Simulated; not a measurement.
**Single-point calculation, with input and output: GaAs**

GaAs (2 atoms in the cell), computed with DFT, LDA, dispersion d3bj, plane waves, PAW, no spin polarisation.

The structure derives from a Materials Project entry. Figures and captions count atoms from 1; the log counts them from 0 in places.

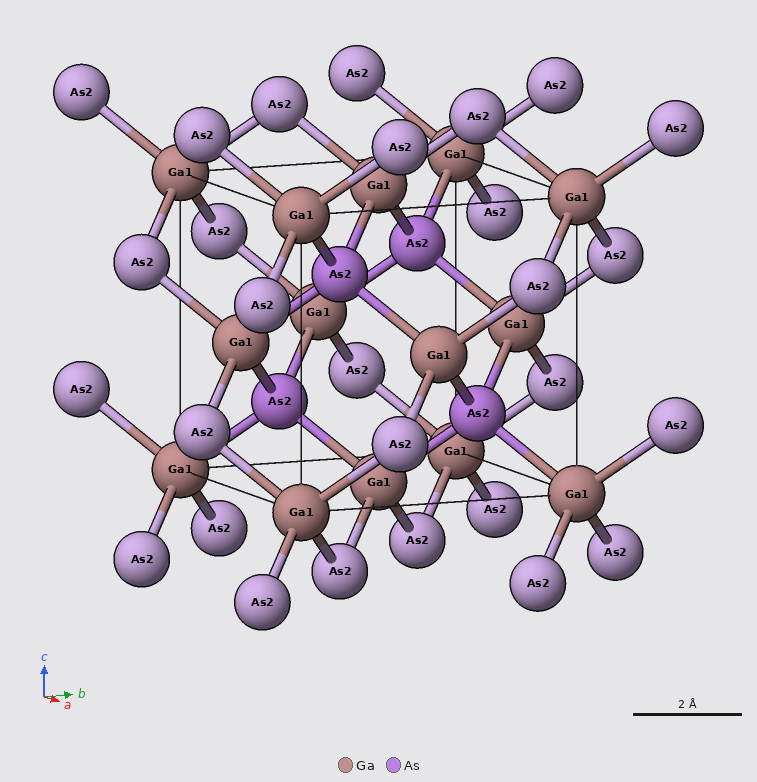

Figure 1. The structure (ball-and-stick view of the cell 4 times as large as that of the calculation, set on its symmetry axes, seen slightly off an axis; neighbours outside the cell are drawn fainter; atoms are numbered from 1 in the order of the input). Near neighbours in the crystal (not all of them lie inside the picture): Ga has 4 As at 2.43 Å; As has 4 Ga at 2.43 Å.

**Input file**
```yaml
crystal:
  lattice:
    - [0.0, 2.8016907959, 2.8016907959]
    - [2.8016907959, 0.0, 2.8016907959]
    - [2.8016907959, 2.8016907959, 0.0]
  atoms:
    - { symbol: Ga, position: [0.0, 0.0, 0.0] }
    - { symbol: As, position: [0.75, 0.75, 0.75] }
basis:
  ecutwfc: 420
kpoints:
  mp_grid: { grid: [12, 12, 12] }
hamiltonian:
  xc: lda
  dispersion: d3bj
scf:
  occupations: { method: gaussian, width: 0.02 }
output:
  forces: true
  eigenvalues: true
  stress: true
```

Hardware: 8 threads of Intel Xeon (Sapphire Rapids), 32 GiB of memory available, shared host.

Command:
```bash
dft run input.yaml --threads 8 --pin off --max-ram 20480MiB --backend cpu --events-out ev --progress --plain --runs-dir out
```

**Log**
```
Warning: the engine holds no damping parameters fitted to this dispersion correction and functional, so the run takes those fitted to pbe (hamiltonian.dispersion, under Limitations)
Engine: dft, x86_64-unknown-linux-gnu
Pseudopotentials: kind: paw
Pseudopotential: Ga, paw, valence charge 13, recommended cutoff 420 eV (normal), Ga.paw
Pseudopotential: As, paw, valence charge 15, recommended cutoff 420 eV (normal), As.paw
Functional definition: SPW92
  exchange = slater_x
  correlation = pw_c
Crystal: 2 atoms, lattice volume = 43.984 Å³
Basis set: ecut = 420 eV, 869 PW (Γ)
Bands: 18, of which v1, the nominal top of the filled ones, is band 14 counted from 1 (13 counted from 0)
Symmetry: 24 space group operations
Space group: F-43m (ITA 216), of the structure as read, at distance tolerance 3.5e-5 Å
k-points: 72 of 1728 (time reversal used)
Non-local potential: Ga, projectors of the file, l = 0: 2, l = 1: 2, l = 2: 3, l = 3: 1
Non-local potential: As, projectors of the file, l = 0: 2, l = 1: 2, l = 2: 3, l = 3: 1
PAW form: soft (Blöchl's): semilocal exchange-correlation on the pseudo side does not see the compensation charge
PAW frozen core: Ga, regenerated for the run's functional, and the local potential with it (the file was generated under x = pbe(κ = 0.804, μ = 0.2195149727645171), c = pbe(β = 0.06672455060314922))
PAW frozen core: As, regenerated for the run's functional, and the local potential with it (the file was generated under x = pbe(κ = 0.804, μ = 0.2195149727645171), c = pbe(β = 0.06672455060314922))
PAW one-centre angular grid: Ga, 590 points (default); XC on 64 Gauss nodes
PAW one-centre angular grid: As, 590 points (default); XC on 64 Gauss nodes
Initial density: superposition of atomic densities (neutral atoms: chi_scale 0, normalization atom), corrected by the library's trained network
Initial wavefunctions: pseudopotential atomic-orbital guess
Functional: x = slater, c = lda
SCF iter   1: F=—  HF=-8481.969368 eV  |F-HF|=—  |Δ(HF+E_count)|=         —  Δρ=5.23e-3  dr2=7.73e-3  ethr=1.77e-3  ⟨swp⟩=6.0  Hψ=6131  notcnv=0
preconditioner: auto → none  [insulator: Δε(μ)=0.459 eV  Ē_g=15.596 eV  σ=0.020 eV  W_gap=1.00  n_scr=14 (ndim 8)  ℏωp=23.8 eV  f_vac=0.078  D(μ)=0.00/eV (n_scr^D=0)  ε∞_Penn≈3.3]
SCF iter   2: F=—  HF=-8481.966512 eV  |F-HF|=—  |Δ(HF+E_count)|=   2.86e-3  Δρ=2.55e-3  dr2=1.06e-3  ethr=2.76e-5  ⟨swp⟩=2.5  Hψ=2751  notcnv=0
SCF iter   3: F=—  HF=-8481.966447 eV  |F-HF|=—  |Δ(HF+E_count)|=   6.55e-5  Δρ=6.99e-4  dr2=1.81e-4  ethr=3.78e-6  ⟨swp⟩=2.0  Hψ=2222  notcnv=0
SCF iter   4: F=—  HF=-8481.966374 eV  |F-HF|=—  |Δ(HF+E_count)|=   7.31e-5  Δρ=2.64e-4  dr2=1.35e-5  ethr=6.47e-7  ⟨swp⟩=2.0  Hψ=1956  notcnv=0
SCF iter   5: F=—  HF=-8481.966369 eV  |F-HF|=—  |Δ(HF+E_count)|=   4.68e-6  Δρ=1.51e-5  dr2=1.00e-7  ethr=4.84e-8  ⟨swp⟩=2.1  Hψ=1742  notcnv=0
SCF iter   6: F=-8481.966369 eV  HF=-8481.966369 eV  |F-HF|=4.30e-9  |Δ(HF+E_count)|=  1.73e-10  Δρ=4.54e-6  dr2=4.64e-9  ethr=3.57e-10  ⟨swp⟩=4.9  Hψ=5555  notcnv=0
SCF 1 converged in 6 iterations: F = -8481.966369 eV  dr2 = 4.64e-9
  greatest PAW one-centre occupation: 0.999 electrons in one spin orbital (limit 2), on the As atom at site 1 (counted from 0), in its partial waves of l = 2
SCF converged after 6 iterations
Free energy (F): -8481.966369 eV
Harris-Foulkes:  -8481.966369 eV  (|F-HF|=4.30e-9)
Internal energy: -8481.966369 eV  (E = F + TS)
E sigma→0 (E₀):  -8481.966369 eV
Fermi energy:    8.481527 eV
--- Per-component energies (eV) ---
  E_band       = -315.033862
  E_kinetic    = 220.937807
  E_local      = -3887.741468  (includes V_loc(G=0)·N_el)
  E_nonlocal   = -238.591660
  E_hartree    = 1958.216215
  E_xc         = -148.328622
  E_vxc        = -138.914653  (∫ρ·V_xc dr)
  E_paw        = -3666.631058  (= ΣΔE_a)
  E_vpaw       = -187.159841  (= ΣTr[D̂ρ^β])
  E_aug_tail   = -0.000107  (compensation charges beyond the density's cutoff)
  E_ewald      = -2722.962382
  E_disp       = -0.668806  (pairwise vdW)
  E_core_change = 3.803710  (= ΣΔE_core)
  E_smearing   = -0.000000  (= −TS)
  E_closure    = -0.000000  (closes the sum)
  Σ components = -8481.966369   (vs F -8481.966369, Δ=0.00e0)
--- Forces (eV/Å), atoms counted from 1 ---
  atom   1  Ga    -0.00000000     0.00000000     0.00000000
  atom   2  As     0.00000000    -0.00000000    -0.00000000
  max |Σ_I F_I| component: 1.43e-16 eV/Å
--- Stress (GPa, compression-positive) ---
       -2.606631      -0.000000      -0.000000
       -0.000000      -2.606631       0.000000
       -0.000000       0.000000      -2.606631
  P = ⅓ Tr σ = -2.6066 GPa (-26.066 kbar)
--- Band table (eV; the first three rows and the last of 72) ---
  k-point 0: bands = ["-27.0885", "-27.0885", "-27.0885", "-27.0775", "-27.0775", "-6.7097", "-6.7097", "-6.7097", "-6.6249", "-6.6249", "-4.7399", "8.2379", "8.2379", "8.2379", "8.7242", "11.9334", "11.9334", "11.9334"]
  k-point 1: bands = ["-27.0885", "-27.0884", "-27.0884", "-27.0774", "-27.0774", "-6.7169", "-6.7079", "-6.7079", "-6.6250", "-6.6250", "-4.6549", "6.9846", "8.1187", "8.1187", "9.5834", "12.0872", "12.1085", "12.1085"]
  k-point 2: bands = ["-27.0884", "-27.0883", "-27.0883", "-27.0774", "-27.0774", "-6.7352", "-6.7033", "-6.7033", "-6.6252", "-6.6252", "-4.4074", "5.4494", "7.8399", "7.8399", "9.8334", "12.4977", "12.4977", "12.8979"]
  k-point 71: bands = ["-27.0882", "-27.0878", "-27.0865", "-27.0776", "-27.0768", "-6.8181", "-6.6757", "-6.6620", "-6.6367", "-6.6212", "-2.0660", "1.4370", "4.5555", "4.7462", "12.8914", "12.8993", "13.6262", "14.2068"]
```

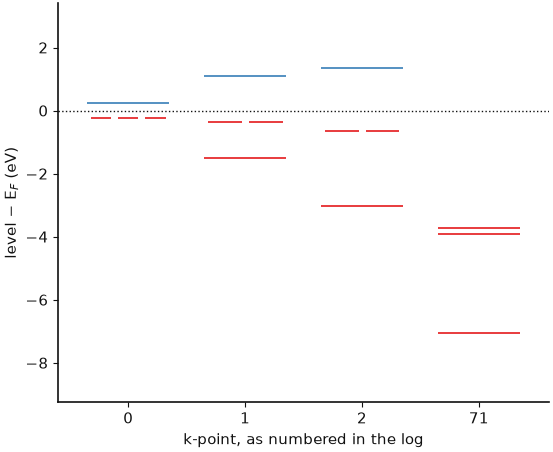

Figure 2. Kohn–Sham levels near the Fermi level (dotted) at the few k-points that the log prints; levels within 0.02 eV of each other stand side by side. Among these points the highest filled and lowest empty levels are 0.49 eV apart, which is the gap on the mesh.

**Results in brief**

- outcome: converged
- space group (tolerance 0.01 Å): F-43m (216)
- electrons treated: 28
- free energy: −8481.9664 eV
- Fermi energy: 8.482 eV
- gap on the k-point mesh: 0.49 eV
- pressure: −2.61 GPa
- largest force (length of the vector): under 0.001 eV/Å
- wall time: 0.67 s (CPU time 3.6 s)
- peak memory: 0.49 GiB

**Remarks**

Settings chosen away from the usual ones: hamiltonian.dispersion set to d3bj. Notes on the run: the dispersion correction has no parameters fitted for this combination and takes those fitted for PBE.
